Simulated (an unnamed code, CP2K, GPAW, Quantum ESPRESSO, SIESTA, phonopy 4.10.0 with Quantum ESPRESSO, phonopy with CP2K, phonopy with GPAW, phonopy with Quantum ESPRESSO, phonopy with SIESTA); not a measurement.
# WC (Fm-3m): zone-centre modes from displaced atoms

Wanted: relaxed cell and Γ modes of WC (Fm-3m), from more than one program.

Program: Quantum ESPRESSO 7.5. Level of theory: DFT LDA, plane waves, GBRV ultrasoft pseudopotentials (first level). Results are calculated unless marked as measured.

## 1. Set-up

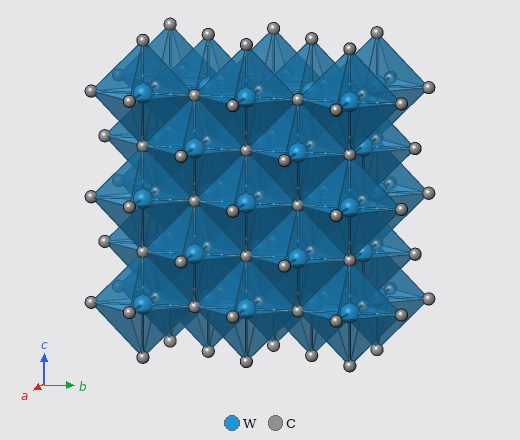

Start, viewed slightly off an axis; tungsten blue, carbon grey. 1×2×2 cells are drawn. This picture shows the conventional cell, with its axes. Some periodic images of atoms are drawn too.

## 2. A probe with smearing

A cheap run with smearing and empty bands tells whether the crystal has a gap, which sets the smearing width and the k meshes later on.

This step: DFT LDA, scalar-relativistic, plane waves, PAW; PAW set soft_1 (unnamed code).

File input.yaml:

```yaml
crystal:
  lattice:
    - [-2.192684, 0.0, 2.192684]
    - [0.0, 2.192684, 2.192684]
    - [-2.192684, 2.192684, 0.0]
  atoms:
    - { symbol: W, position: [0.0, 0.0, 0.0] }
    - { symbol: C, position: [0.5, 0.5, 0.5] }
kpoints:
  mp_grid: { grid: [8, 8, 8] }
hamiltonian:
  xc: lda
  pseudopotentials: { kind: paw, paw: { folder: soft_1 }, xc_functional: pbe }
scf:
  occupations: { method: gaussian, width: 0.1 }
output:
  forces: true
  stress: true
  eigenvalues: true
```

Started as:

```bash
$ dft run input.yaml --threads 4 --pin off --max-ram 9216MiB --backend cpu --events-out ev --progress --plain --runs-dir out
```

Numbers of over 12 decimals in the logs are rounded to 6 here.

The log of the run:

```text
Engine: dft, aarch64-unknown-linux-gnu
Pseudopotentials: kind: paw
Pseudopotential: W, paw, valence charge 14, recommended cutoff 420 eV (normal), soft_1/W.paw
Pseudopotential: C, paw, valence charge 4, recommended cutoff 420 eV (normal), soft_1/C.paw
Functional definition: SPW92
  exchange = slater_x
  correlation = pw_c
Crystal: 2 atoms, lattice volume = 21.084 Å³
Basis set: ecut = 420 eV, 411 PW (Γ)
Bands: 13, of which v1, the nominal top of the filled ones, is band 9 counted from 1 (8 counted from 0)
Symmetry: 48 space group operations
Space group: Fm-3m (ITA 225), of the structure as read, at distance tolerance 2.8e-5 Å
k-points: 29 of 512
Non-local potential: W, projectors of the file, l = 0: 3, l = 1: 2, l = 2: 2, l = 3: 1
Non-local potential: C, projectors of the file, l = 0: 2, l = 1: 2, l = 2: 1
PAW form: soft (Blöchl's): semilocal exchange-correlation on the pseudo side does not see the compensation charge
[...]
E_core_change = 0.346082  (= ΣΔE_core)
  E_smearing   = -0.008616  (= −TS)
  E_closure    = 0.000000  (closes the sum)
  Σ components = -10373.218303   (vs F -10373.218303, Δ=0.00e0)
--- Forces (eV/Å), atoms counted from 1 ---
  atom   1  W      0.00000000     0.00000000    -0.00000000
  atom   2  C     -0.00000000    -0.00000000    -0.00000000
  max |Σ_I F_I| component: 2.24e-30 eV/Å
--- Stress (GPa, compression-positive) ---
      -15.558635       0.000000       0.000000
        0.000000     -15.558635      -0.000000
       -0.000000       0.000000     -15.558635
  P = ⅓ Tr σ = -15.5586 GPa (-155.586 kbar)
--- Band table (eV; the first three rows and the last of 29) ---
  k-point 0: bands = [... 5 lower, 18.5227, 18.5227, 18.5227, 20.2558, 20.2558, 20.2558, 20.3039, 20.3039, ... 4 higher]
  k-point 1: bands = [... 5 lower, 17.2548, 17.7400, 17.7400, 19.2123, 19.2123, 20.7226, 22.9733, 22.9733, ... 4 higher]
  k-point 2: bands = [... 5 lower, 15.1330, 16.1099, 16.1099, 20.2096, 20.2096, 21.3434, 25.9331, 25.9331, ... 4 higher]
  k-point 28: bands = [... 5 lower, 14.9953, 15.2782, 15.2782, 21.7663, 21.7663, 23.5340, 24.7097, 26.2159, ... 4 higher]
[key lines of the parts left out:]
SCF converged after 6 iterations
Free energy (F): -10373.218303 eV
Fermi energy:    21.401808 eV
```

It took 0.42 s on 4 threads of Arm Neoverse V2, shared host; peak memory 0.26 GiB.

Numbers from this step:

```
pressure          : -15.56 GPa
volume per atom   : 10.54 Å³
gap on the k-mesh : 0 eV
```

No gap opens on this mesh, so smearing is kept; the start stands at -16 GPa.

## 3. Relaxing the cell, Quantum ESPRESSO LDA

A level has its own equilibrium cell, which is sought here; levels that aren't relaxed below take the first one's cell. Plane waves with GBRV ultrasoft potentials: the basis doesn't move with the atoms and converges with the cutoff.

This step: DFT LDA, plane waves, GBRV ultrasoft pseudopotentials (Quantum ESPRESSO 7.5).

File relax.py:

```python
import os
import numpy as np
from ase.io import read, write
from ase.calculators.espresso import Espresso, EspressoProfile
from ase.constraints import FixSymmetry
from ase.optimize import BFGS
from ase.filters import FrechetCellFilter

def calculator(label):
    return Espresso(profile=EspressoProfile(command='mpirun -n 4 pw.x -nk 4', pseudo_dir=os.path.abspath('pseudo')), directory=label,
                    pseudopotentials={'W': 'W.upf', 'C': 'C.upf'}, kpts=(16, 16, 16),
                    input_data=dict(ecutwfc=61.0, ecutrho=366.0, occupations='smearing', smearing='fd', degauss=0.00735, conv_thr=1e-10,
                                    mixing_beta=0.7, electron_maxstep=200, tprnfor=True, tstress=True, disk_io='none'))

atoms = read('POSCAR')
atoms.set_constraint(FixSymmetry(atoms, symprec=1e-3))
atoms.calc = calculator('relax')
opt = BFGS(FrechetCellFilter(atoms), trajectory='relax.traj')
if not opt.run(fmax=0.002, steps=80):
    raise RuntimeError('relaxation not converged')
print('cell', atoms.cell.cellpar().round(4), 'volume per atom', round(atoms.get_volume() / len(atoms), 4))
```

File POSCAR:

```
W  C 
 1.0000000000000000
    -2.1926839999999999    0.0000000000000000    2.1926839999999999
     0.0000000000000000    2.1926839999999999    2.1926839999999999
    -2.1926839999999999    2.1926839999999999    0.0000000000000000
 W   C  
   1   1
Direct
 -0.0000000000000000  0.0000000000000000 -0.0000000000000000
  0.5000000000000000  0.5000000000000000  0.5000000000000000
```

Started as:

```bash
$ python relax.py
```

The log of the run:

```text
[clock times left out]
Step          Energy          fmax
BFGS:    0    -2322.923596        0.978997
BFGS:    1    -2322.953895        0.478261
BFGS:    2    -2322.962772        0.023746
BFGS:    3    -2322.962803        0.000530
cell [ 3.0598  3.0598  3.0598 60.     60.     60.    ] volume per atom 10.1281
```

Step by step:

| step | energy less that of the first step (eV) | volume (Å³) |
| --- | --- | --- |
| 1 | 0.0000 | 21.08 |
| 2 | -0.0303 | 20.65 |
| 3 | -0.0392 | 20.24 |
| 4 | -0.0392 | 20.26 |

| conventional cell, symmetrised | before | after | change |
| --- | --- | --- | --- |
| a (Å) | 4.385 | 4.327 | -1.3 % |
| b (Å) | 4.385 | 4.327 | -1.3 % |
| c (Å) | 4.385 | 4.327 | -1.3 % |
| volume (Å³/atom) | 10.54 | 10.13 | -3.9 % |

The relaxed structure:

```cif
data_structure
_symmetry_space_group_name_H-M 'P 1'
_symmetry_Int_Tables_number 1
_cell_length_a 3.0598
_cell_length_b 3.0598
_cell_length_c 3.0598
_cell_angle_alpha 60.000
_cell_angle_beta 60.000
_cell_angle_gamma 60.000
_cell_volume 20.26
loop_
_atom_site_label
_atom_site_type_symbol
_atom_site_fract_x
_atom_site_fract_y
_atom_site_fract_z
_atom_site_occupancy
W1 W 0.00000 0.00000 0.00000 1
C2 C 0.50000 0.50000 0.50000 1
```

Numbers from this step:

- volume per atom: 10.13 Å³

The cutoff is raised for this step, since the stress converges more slowly than the forces and a low one would shrink the cell.

## 4. Displaced cells, Quantum ESPRESSO LDA (own cell)

At the zone centre all cells move alike, so single atoms of the unit cell are moved, by 0.02 Å along the few directions that symmetry leaves unlike.

File forces.py:

```python
import os
import numpy as np
from ase.io import read, write
from ase.calculators.espresso import Espresso, EspressoProfile
from glob import glob

def calculator(label):
    return Espresso(profile=EspressoProfile(command='mpirun -n 4 pw.x -nk 4', pseudo_dir=os.path.abspath('pseudo')), directory=label,
                    pseudopotentials={'W': 'W.upf', 'C': 'C.upf'}, kpts=(16, 16, 16),
                    input_data=dict(ecutwfc=45.0, ecutrho=270.0, occupations='smearing', smearing='fd', degauss=0.00735, conv_thr=1e-10,
                                    mixing_beta=0.7, electron_maxstep=200, tprnfor=True, tstress=False, disk_io='none'))

forces = []
for name in sorted(glob('POSCAR-*')):
    atoms = read(name, format='vasp')
    atoms.calc = calculator(name.replace('POSCAR', 'disp'))
    forces.append(atoms.get_forces())
    print(name, 'energy', round(atoms.get_potential_energy(), 6), 'eV  largest force', round(float(abs(forces[-1]).max()), 5), 'eV/A', flush=True)
np.save('forces.npy', np.array(forces))
```

File POSCAR:

```
W  C 
 1.0000000000000000
    -2.1635934999999997    0.0000000000000000    2.1635935000000006
     0.0000000000000000    2.1635935000000002    2.1635935000000002
    -2.1635934999999997    2.1635935000000011    0.0000000000000000
 W   C  
   1   1
Direct
  0.0000000000000000  0.0000000000000000 -0.0000000000000000
  0.5000000000000000  0.4999999999999999  0.5000000000000001
```

File displace.py:

```python
import phonopy
from phonopy.interface.calculator import read_crystal_structure, write_supercells_with_displacements

cell, info = read_crystal_structure('POSCAR', interface_mode='vasp')
ph = phonopy.Phonopy(cell, supercell_matrix=[1, 1, 1], primitive_matrix='P')
ph.generate_displacements(distance=0.02)
write_supercells_with_displacements('vasp', ph.supercell, ph.supercells_with_displacements)
ph.save('phonopy_disp.yaml')
print(len(ph.supercells_with_displacements), 'displaced supercells of', len(ph.supercell), 'atoms')
```

Started as:

```bash
$ python displace.py
$ python forces.py
```

The log of the run:

```text
POSCAR-001 energy -2322.933477 eV  largest force 0.10747 eV/A
POSCAR-002 energy -2322.933437 eV  largest force 0.10745 eV/A
```

The largest force component is 0.11 eV/Å. The forces are taken at 45 Ry, well under the cutoff of the relaxation, so they carry a larger basis error.

## 5. Force constants by phonopy, Quantum ESPRESSO LDA (own cell)

Forces over shifts give the constants, symmetry fills in the rest, and the drift of the forces is removed so that the acoustic modes vanish at Γ.

File phonons.py:

```python
import numpy as np
import phonopy

ph = phonopy.load('phonopy_disp.yaml', produce_fc=False, is_nac=False)
f = np.load('forces.npy')
ph.forces = f - f.mean(axis=1, keepdims=True)
ph.produce_force_constants()
ph.symmetrize_force_constants()
ph.run_qpoints([[0, 0, 0]])
print('THz', np.round(ph.qpoints.frequencies[0], 3))
ph.set_irreps([0, 0, 0], degeneracy_tolerance=0.05)
ph.show_irreps()
```

Started as:

```bash
$ python phonons.py
```

The log of the run:

```text
THz [-0.    -0.     0.    12.834 12.834 12.834]

-------------------------------
  Irreducible representations
-------------------------------
q-point: [0. 0. 0.]
Point group: m-3m
Point group at q-point: m-3m

Original rotation matrices:

     1         2         3         4         5         6
 --------  --------  --------  --------  --------  --------
  1  0  0  -1  0  0   1  1  1  -1 -1 -1   0  1  0   0 -1  0
  0  1  0   0 -1  0   0  0 -1   0  0  1   1  0  0  -1  0  0
  0  0  1   0  0 -1  -1  0  0   1  0  0  -1 -1 -1   1  1  1

     7         8         9        10        11        12
 --------  --------  --------  --------  --------  --------
  0  0 -1   0  0  1   0  0  1   0  0 -1  -1  0  0   1  0  0
  1  1  1  -1 -1 -1  -1 -1 -1   1  1  1   0 -1  0   0  1  0
  0 -1  0   0  1  0   1  0  0  -1  0  0   1  1  1  -1 -1 -1

    13        14        15        16        17        18
 --------  --------  --------  --------  --------  --------
 -1 -1 -1   1  1  1   0 -1  0   0  1  0   0  0  1   0  0 -1
  0  0  1   0  0 -1  -1  0  0   1  0  0   0  1  0   0 -1  0
  0  1  0   0 -1  0   0  0 -1   0  0  1  -1 -1 -1   1  1  1

    19        20        21        22        23        24
 --------  --------  --------  --------  --------  --------
 -1  0  0   1  0  0  -1 -1 -1   1  1  1   0 -1  0   0  1  0
  0  0 -1   0  0  1   1  0  0  -1  0  0   1  1  1  -1 -1 -1
  0 -1  0   0  1  0   0  0  1   0  0 -1  -1  0  0   1  0  0

    25        26        27        28        29        30
 --------  --------  --------  --------  --------  --------
  1  0  0  -1  0  0   1  1  1  -1 -1 -1   0  1  0   0 -1  0
 -1 -1 -1   1  1  1   0 -1  0   0  1  0   0  0  1   0  0 -1
  0  1  0   0 -1  0   0  0 -1   0  0  1   1  0  0  -1  0  0

    31        32        33        34        35        36
 --------  --------  --------  --------  --------  --------
  0  0 -1   0  0  1  -1 -1 -1   1  1  1   0 -1  0   0  1  0
[...]
37        38        39        40        41        42
 --------  --------  --------  --------  --------  --------
[...]
43        44        45        46        47        48
 --------  --------  --------  --------  --------  --------
[...]
Transformation matrix:

-0.500  0.000 -0.500
 0.000  0.500  0.500
 0.500  0.500  0.000

Rotation matrices after transformation matrix:

     E         i        C4        S4       C4^2       sgh
 --------  --------  --------  --------  --------  --------
[...]
C4        S4       C4^2       sgh       C2        sgd
 --------  --------  --------  --------  --------  --------
[...]
C4^2       sgh       C2        sgd       C3        S6
 --------  --------  --------  --------  --------  --------
[...]
C2        sgd       C3        S6        C4        S4
 --------  --------  --------  --------  --------  --------
[...]
C3        S6        C2        sgd       C3        S6
 --------  --------  --------  --------  --------  --------
[...]
C4        S4        C3        S6        C4        S4
 --------  --------  --------  --------  --------  --------
[...]
0  1  0   0 -1  0   0  0  1   0  0 -1   0  0  1   0  0 -1
  1  0  0  -1  0  0   1  0  0  -1  0  0   0 -1  0   0  1  0

    C3        S6        C2        sgd       C3        S6
 --------  --------  --------  --------  --------  --------
  0 -1  0   0  1  0  -1  0  0   1  0  0   0 -1  0   0  1  0
  0  0  1   0  0 -1   0  0  1   0  0 -1   0  0 -1   0  0  1
 -1  0  0   1  0  0   0  1  0   0 -1  0   1  0  0  -1  0  0

    C2        sgd       C3        S6        C4        S4
 --------  --------  --------  --------  --------  --------
 -1  0  0   1  0  0   0  1  0   0 -1  0   1  0  0  -1  0  0
  0  0 -1   0  0  1   0  0 -1   0  0  1   0  0 -1   0  0  1
  0 -1  0   0  1  0  -1  0  0   1  0  0   0  1  0   0 -1  0

Character table:

  1 (  -0.000): T1u
    ( 3,   0.0) ( 3, 180.0) ( 1,   0.0) ( 1, 180.0) ( 1, 180.0) ( 1,   0.0)
    ( 1,   0.0) ( 1, 180.0) ( 1, 180.0) ( 1,   0.0) ( 1, 180.0) ( 1,   0.0)
    ( 1, 180.0) ( 1,   0.0) ( 1, 180.0) ( 1,   0.0) ( 0,   0.0) ( 0,   0.0)
    ( 1, 180.0) ( 1,   0.0) ( 0,   0.0) ( 0,   0.0) ( 1,   0.0) ( 1, 180.0)
    ( 0,   0.0) ( 0,   0.0) ( 1, 180.0) ( 1,   0.0) ( 0,   0.0) ( 0,   0.0)
    ( 1,   0.0) ( 1, 180.0) ( 0,   0.0) ( 0,   0.0) ( 1,   0.0) ( 1, 180.0)
    ( 0,   0.0) ( 0,   0.0) ( 1, 180.0) ( 1,   0.0) ( 0,   0.0) ( 0,   0.0)
    ( 1, 180.0) ( 1,   0.0) ( 0,   0.0) ( 0,   0.0) ( 1,   0.0) ( 1, 180.0)

  4 (  12.834): T1u
    ( 3,   0.0) ( 3, 180.0) ( 1,   0.0) ( 1, 180.0) ( 1, 180.0) ( 1,   0.0)
    ( 1,   0.0) ( 1, 180.0) ( 1, 180.0) ( 1,   0.0) ( 1, 180.0) ( 1,   0.0)
    ( 1, 180.0) ( 1,   0.0) ( 1, 180.0) ( 1,   0.0) ( 0,   0.0) ( 0,   0.0)
    ( 1, 180.0) ( 1,   0.0) ( 0,   0.0) ( 0,   0.0) ( 1,   0.0) ( 1, 180.0)
    ( 0,   0.0) ( 0,   0.0) ( 1, 180.0) ( 1,   0.0) ( 0,   0.0) ( 0,   0.0)
    ( 1,   0.0) ( 1, 180.0) ( 0,   0.0) ( 0,   0.0) ( 1,   0.0) ( 1, 180.0)
    ( 0,   0.0) ( 0,   0.0) ( 1, 180.0) ( 1,   0.0) ( 0,   0.0) ( 0,   0.0)
    ( 1, 180.0) ( 1,   0.0) ( 0,   0.0) ( 0,   0.0) ( 1,   0.0) ( 1, 180.0)
```

Worked out from the results:

| Property | Result |
| --- | --- |
| highest optical zone-centre mode (no LO-TO term) | 428.1 cm⁻¹ |
| lowest optical zone-centre mode | 428.1 cm⁻¹ |

No LO-TO term; unit eigenvectors of the mass-weighted matrix. The modes at Γ (shares of kinetic energy by element, %):

| mode | frequency (cm⁻¹) | symmetry | W % | C % |
| --- | --- | --- | --- | --- |
| 1 | 0.0 | T1u | 94 | 6 |
| 2 | 0.0 | T1u | 94 | 6 |
| 3 | 0.0 | T1u | 94 | 6 |
| 4 | 428.1 | T1u | 6 | 94 |
| 5 | 428.1 | T1u | 6 | 94 |
| 6 | 428.1 | T1u | 6 | 94 |

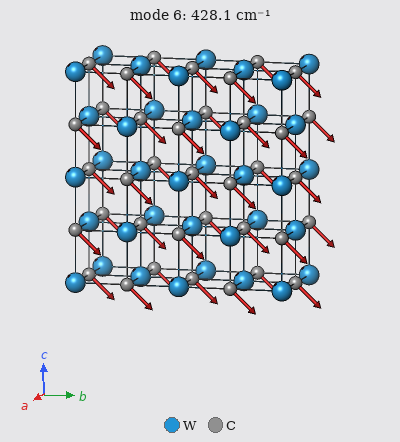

Displacement patterns of mode 6 at Γ; arrows are exaggerated. 1×2×2 conventional cells are drawn. Some periodic images of atoms are drawn too.

The lowest optical mode at Γ lies at 428 cm⁻¹.

## 6. Relaxing the cell, GPAW LDA

A level has its own equilibrium cell, which is sought here; levels that aren't relaxed below take the first one's cell. Plane waves don't move with the atoms and converge with the cutoff; the PAW setups add fixed atomic parts.

This step: DFT LDA, scalar-relativistic, plane waves, GPAW PAW setups (GPAW 26.7.0).

File relax.py:

```python
import os
import numpy as np
from ase.io import read, write
from gpaw import GPAW, PW, FermiDirac
from ase.constraints import FixSymmetry
from ase.optimize import BFGS
from ase.filters import FrechetCellFilter

def calculator(label):
    return GPAW(mode=PW(850), xc='LDA', kpts={'size': (16, 16, 16), 'gamma': True}, occupations=FermiDirac(0.1),
                convergence={'forces': 1e-4, 'density': 1e-7}, maxiter=200, txt=label + '.txt')

atoms = read('POSCAR')
atoms.set_constraint(FixSymmetry(atoms, symprec=1e-3))
atoms.calc = calculator('relax')
opt = BFGS(FrechetCellFilter(atoms), trajectory='relax.traj')
if not opt.run(fmax=0.002, steps=80):
    raise RuntimeError('relaxation not converged')
print('cell', atoms.cell.cellpar().round(4), 'volume per atom', round(atoms.get_volume() / len(atoms), 4))
```

POSCAR is that of step 4.

Started as:

```bash
$ mpirun -n 4 gpaw python relax.py
```

The log of the run:

```text
[clock times left out]
Step          Energy          fmax
BFGS:    0      -22.620272        0.198719
BFGS:    1      -22.621378        0.091592
BFGS:    2      -22.621578        0.000828
cell [ 3.0517  3.0517  3.0517 60.     60.     60.    ] volume per atom 10.0484
cell [ 3.0517  3.0517  3.0517 60.     60.     60.    ] volume per atom 10.0484
cell [ 3.0517  3.0517  3.0517 60.     60.     60.    ] volume per atom 10.0484
cell [ 3.0517  3.0517  3.0517 60.     60.     60.    ] volume per atom 10.0484
```

Hardware: 4 MPI ranks.

The steps of the relaxation:

| step | energy less that of the first step (eV) | volume (Å³) |
| --- | --- | --- |
| 1 | 0.0000 | 20.26 |
| 2 | -0.0011 | 20.17 |
| 3 | -0.0013 | 20.10 |

| conventional cell, symmetrised | before | after | change |
| --- | --- | --- | --- |
| a (Å) | 4.327 | 4.316 | -0.3 % |
| b (Å) | 4.327 | 4.316 | -0.3 % |
| c (Å) | 4.327 | 4.316 | -0.3 % |
| volume (Å³/atom) | 10.13 | 10.05 | -0.8 % |

The relaxed structure:

```xyz
2
Lattice="-2.1579 0.0000 2.1579 0.0000 2.1579 2.1579 -2.1579 2.1579 0.0000" Properties=species:S:1:pos:R:3 pbc="T T T"
W     0.0000    0.0000    0.0000
C    -2.1579    2.1579    2.1579
```

Numbers from this step:

| Item | Value |
| --- | --- |
| volume per atom | 10.05 Å³ |

Its volume is 0.8 % below that of the first level. The cutoff is raised for this step, since the stress converges more slowly than the forces and a low one would shrink the cell.

## 7. Displaced cells, GPAW LDA (own cell)

File forces.py:

```python
import os
import numpy as np
from ase.io import read, write
from gpaw import GPAW, PW, FermiDirac
from glob import glob
from ase.parallel import parprint, world

def calculator(label):
    return GPAW(mode=PW(650), xc='LDA', kpts={'size': (16, 16, 16), 'gamma': True}, occupations=FermiDirac(0.1),
                convergence={'forces': 1e-4, 'density': 1e-7}, maxiter=200, txt=label + '.txt')

forces = []
for name in sorted(glob('POSCAR-*')):
    atoms = read(name, format='vasp')
    atoms.calc = calculator(name.replace('POSCAR', 'disp'))
    forces.append(atoms.get_forces())
    parprint(name, 'energy', round(atoms.get_potential_energy(), 6), 'eV  largest force', round(float(abs(forces[-1]).max()), 5), 'eV/A', flush=True)
if world.rank == 0:
    np.save('forces.npy', np.array(forces))
```

File POSCAR:

```
W  C 
 1.0000000000000000
    -2.1579042999999993    0.0000000000000000    2.1579042999999993
     0.0000000000000000    2.1579042999999993    2.1579042999999993
    -2.1579042999999993    2.1579042999999989    0.0000000000000000
 W   C  
   1   1
Direct
 -0.0000000000000000  0.0000000000000000 -0.0000000000000000
  0.5000000000000000  0.5000000000000001  0.5000000000000000
```

displace.py is that of step 4.

Started as:

```bash
$ python displace.py
$ mpirun -n 4 gpaw python forces.py
```

The log of the run:

```text
POSCAR-001 energy -22.59331 eV  largest force 0.10229 eV/A
POSCAR-002 energy -22.59331 eV  largest force 0.10229 eV/A
```

Hardware: 4 MPI ranks.

Numbers from this step:

| Quantity | Value |
| --- | --- |
| net force left over, by displaced cell | 0, 0 eV/Å |

The largest force component is 0.10 eV/Å. The forces are taken at 650 eV, well under the cutoff of the relaxation, so they carry a larger basis error.

[end of part 1 of 3]

[Host names and launcher messages were left out of these logs when they were recorded.]

[Logs are printed without paths, hosts, clocks, repeated set-up lines and the standing remarks that a program may print on its own settings, such as how far it seeks lower states.]

[Hosts, paths, dates, database ids (printed as entryN), source tags and the programs' standing remarks are cut or masked in the printed files.]
